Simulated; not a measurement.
# Lattice vibrations of ZrC along high-symmetry lines

ZrC in the cubic space group Fm3̄m, with a = 4.643 Å. The phonons were computed with LDA from force constants that density-functional perturbation theory gave on 4 × 4 × 4 wavevectors (a plane-wave cutoff of 1116 eV and 16 × 16 × 16 k-points). The density of states beside it is slightly smoothed.

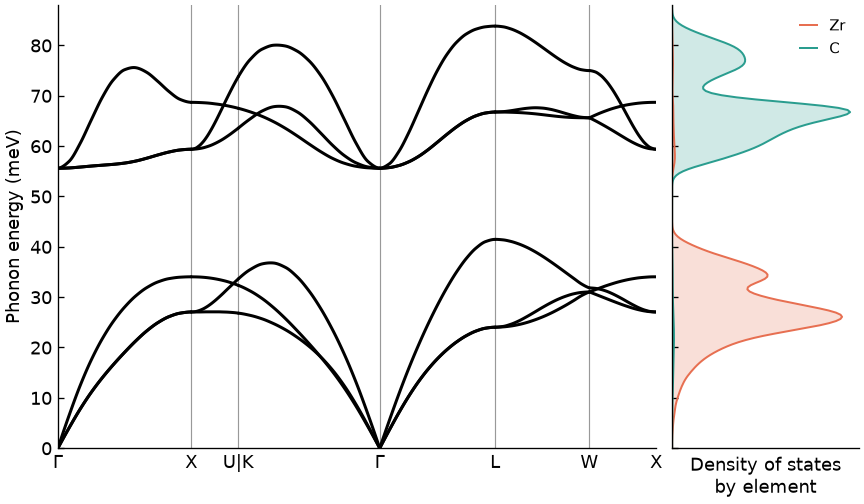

Between 41.5 and 55.6 meV there are no modes; this gap parts the acoustic from the optical branches. Under the gap Zr carries nearly 100 % of the kinetic energy, over it C carries nearly 100 %. Along Γ–X, for example, the two lowest branches coincide: they are the transverse acoustic pair, which reaches 27.1 meV at X. The zero-point energy comes to 72 meV per atom.

| point | frequencies (meV) |
| --- | --- |
| Γ | 0.0 (3×), 55.6 (3×) |
| X | 27.1 (2×), 34.0, 59.4 (2×), 68.7 |
| U, K | 26.8, 32.3, 33.6, 63.6, 67.5, 73.8 |
| L | 24.0 (2×), 41.5, 66.8 (2×), 83.8 |
| W | 31.0 (2×), 31.8, 65.6 (2×), 75.0 |

Measured cost: 10 min on 4 threads of Arm Neoverse V2, shared host (DFPT phonons and electron-phonon coupling, LDA, ZrC, 2 atoms, k-mesh 16×16×16, cutoff 1115.7 eV, q-mesh 4×4×4).
